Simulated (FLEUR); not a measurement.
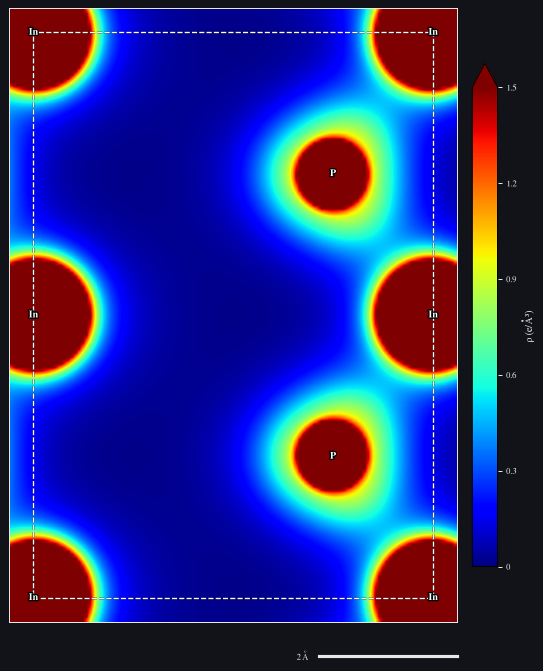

Figure. InP. Total electron density on the (011) plane of the conventional cell.

Space group F-43m.

Computed with FLEUR Kohn-Sham DFT of a periodic cell, PZ with D3, all-electron in FLEUR.

The calculation treats all electrons.

```yaml
crystal:
  lattice:
    - [5.78179, 0.00000, 0.00000]
    - [0.00000, 0.00000, -5.78179]
    - [0.00000, 5.78179, 0.00000]
  atoms:
    - { symbol: In, position: [0.50000, 0.50000, 0.00000] }
    - { symbol: In, position: [0.00000, 0.50000, 0.50000] }
    - { symbol: In, position: [0.00000, 0.00000, 0.00000] }
    - { symbol: In, position: [0.50000, 0.00000, 0.50000] }
    - { symbol: P, position: [0.75000, 0.75000, 0.25000] }
    - { symbol: P, position: [0.25000, 0.75000, 0.75000] }
    - { symbol: P, position: [0.25000, 0.25000, 0.25000] }
    - { symbol: P, position: [0.75000, 0.25000, 0.75000] }
```

### Read the bonding off the picture.

- Atoms in the plane: In and P.
- In–P (2.50 Å): the density is about 0.48 e/Å³ at the midpoint.
- Between the atoms the lowest density in this plane is 0.02 e/Å³.

The PZ+D3 single point behind this (2 atoms in its input) took 56 s (wall time) on one thread of Arm Neoverse V1. Command: `inpgen -f crystal.txt -profile fastHighL; fleur_MPI`. The host was shared, so the time is rough.
